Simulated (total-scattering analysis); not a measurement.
# Disordered Zn₅₀S₂₅Se₂₅: G(r) peak by peak

800 atoms of disordered Zn₅₀S₂₅Se₂₅ at 1200 K were simulated by classical molecular dynamics, Stillinger-Weber II-VI potential (Zhou et al., Phys. Rev. B 88, 085309 (2013)). The density is 4.36 g/cm³. All curves are averages over 8.0 ps. How it was made: 800 atoms placed at random at 4.56 g/cm³, melted at 2600 K for 8 ps, cooled at 50 K/ps.

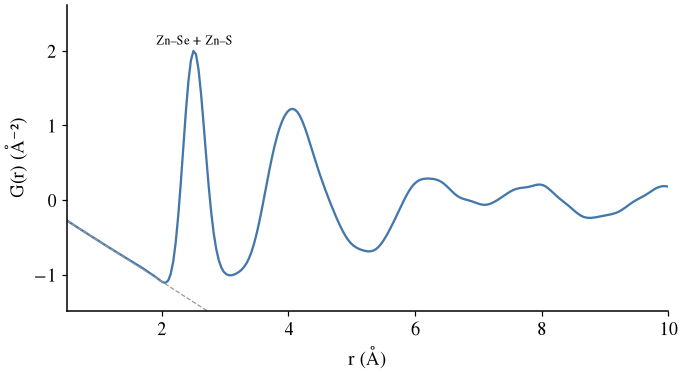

Here the peak at 2.51 Å comes mainly from Zn–Se and Zn–S pairs together. The dashed line is −4πρ₀r, with 0.0435 atoms per Å³; G(r) runs along it at small r, where there are no pairs. The curve includes the broadening of a measurement up to Q = 20 Å⁻¹ with a Lorch window. It is the one for X-rays.

Run time: 2.1 min on 1 thread of Intel Xeon Platinum 8488C (Sapphire Rapids), shared host (LAMMPS, dynamics of 91800 steps in all, Zn2SeS, 800 atoms).
